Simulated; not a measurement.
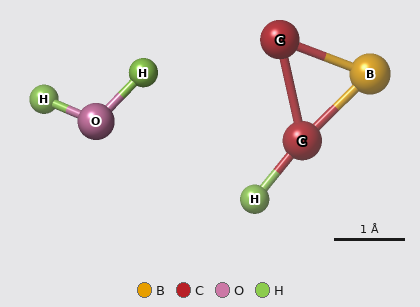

*The structure as given in the input (ball-and-stick view, seen on its broad side).*

## Run report: C2H3BO, single-point calculation

The run: single-point calculation of C2H3BO. Method and program: RHF-CCSD(T), frozen core/def2-TZVPP.

The geometry comes from this level: PBE0-D4/def2-TZVP.

Input file:
```yaml
crystal:
  periodic: [false, false, false]
  atoms:
    - {symbol: B, position_ang: [-1.808636, -1.291091, -0.693779]}
    - {symbol: C, position_ang: [-1.155484, -0.614363, 0.356332]}
    - {symbol: C, position_ang: [-0.679328, -0.621363, -1.060324]}
    - {symbol: O, position_ang: [1.179787, 1.114986, 0.596124]}
    - {symbol: H, position_ang: [1.850696, 0.899760, 1.246531]}
    - {symbol: H, position_ang: [0.381475, 0.633428, 0.880837]}
    - {symbol: H, position_ang: [0.194520, -0.129256, -1.464151]}
basis:
  gaussian: {orbitals: def2-TZVPP}
correlation: {method: ccsd_t}
```

Machine: 2 threads of Arm Neoverse V1, 95 GiB of memory available, shared host.

Run as:
```bash
dft run in.yaml --threads 2 --pin off --events-out ev --progress --plain --max-ram 4352MiB
```

Output:
```
Functional definition: HF
  name "HF"
  cite "Fock, Z. Phys. 61, 126 (1930) doi:10.1007/BF01340294"
  parent pbe
  exchange = exact_x
  correlation = 0
1020 factors; integrals over basis functions are off by at most 9.0e-4 eV
mean field evaluation 1: about -4809.0024 eV, gradient 4.1e1 eV
mean field evaluation 2: about -4809.0114 eV, gradient 4.1e1 eV
mean field evaluation 4: about -4812.7035 eV, gradient 3.7e0 eV
mean field evaluation 8: about -4812.7835 eV, gradient 3.1e-1 eV
mean field evaluation 16: about -4809.0032 eV, gradient 4.1e1 eV
mean field evaluation 32: about -4808.0297 eV, gradient 1.7e1 eV
mean field -4812.78678554 eV, -176.8666521445 hartree, gradient 1.4e-6 eV, S^2 0.000000; 1 other end points of the search recorded, 0 dependent functions left out; unrestricted orbitals would lower it
4 core orbitals not correlated: weight in the atoms' cores, before any rotation towards them, 1.000 or more for the frozen orbitals, at most 0.000 for the correlated occupied ones
reference -4812.78678554 eV, -176.8666521445 hartree; 10, 10 occupied and 152, 152 virtual orbitals, 1020 factors
second order -17.69013221 eV of doubles, -0.00000000 eV of singles
cycle   1  -17.53429329 eV  change    1.6e-1 eV  update   1.1e-1
cycle   2  -18.03290874 eV  change   -5.0e-1 eV  update   3.6e-2
cycle   3  -18.16260997 eV  change   -1.3e-1 eV  update   2.2e-2
cycle   4  -18.15407013 eV  change    8.5e-3 eV  update   9.0e-3
cycle   5  -18.15305299 eV  change    1.0e-3 eV  update   7.0e-3
cycle   6  -18.15564532 eV  change   -2.6e-3 eV  update   4.5e-3
cycle   7  -18.15640881 eV  change   -7.6e-4 eV  update   3.3e-3
cycle   8  -18.15570543 eV  change    7.0e-4 eV  update   2.2e-3
cycle   9  -18.15648698 eV  change   -7.8e-4 eV  update   1.2e-3
cycle  10  -18.15726871 eV  change   -7.8e-4 eV  update   5.3e-4
cycle  11  -18.15676474 eV  change    5.0e-4 eV  update   2.2e-4
cycle  12  -18.15699499 eV  change   -2.3e-4 eV  update   9.9e-5
cycle  13  -18.15702031 eV  change   -2.5e-5 eV  update   4.2e-5
cycle  14  -18.15704658 eV  change   -2.6e-5 eV  update   2.1e-5
cycle  15  -18.15706150 eV  change   -1.5e-5 eV  update   9.2e-6
```

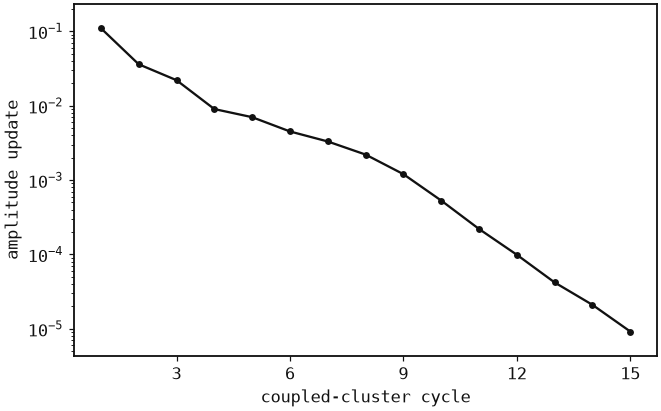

*Convergence of the coupled-cluster equations: amplitude update against the coupled-cluster cycle.*

The residual falls at every step.

```
perturbative correction -0.95501536 eV, -0.0350961670 hartree
Total energy: -4831.89886240 eV, -177.5690080144 hartree
```

Results in brief:

```csv
quantity,value
outcome,converged
total energy,−4831.8989 eV
mean-field energy,−4812.7868 eV
CCSD correlation,−18.1571 eV
(T) correction,−0.9550 eV
T1 diagnostic,0.021
SCF solution under orbital rotations,stable within restricted orbitals
wall time,40 s (CPU time 78 s)
peak memory,1.4 GiB
```
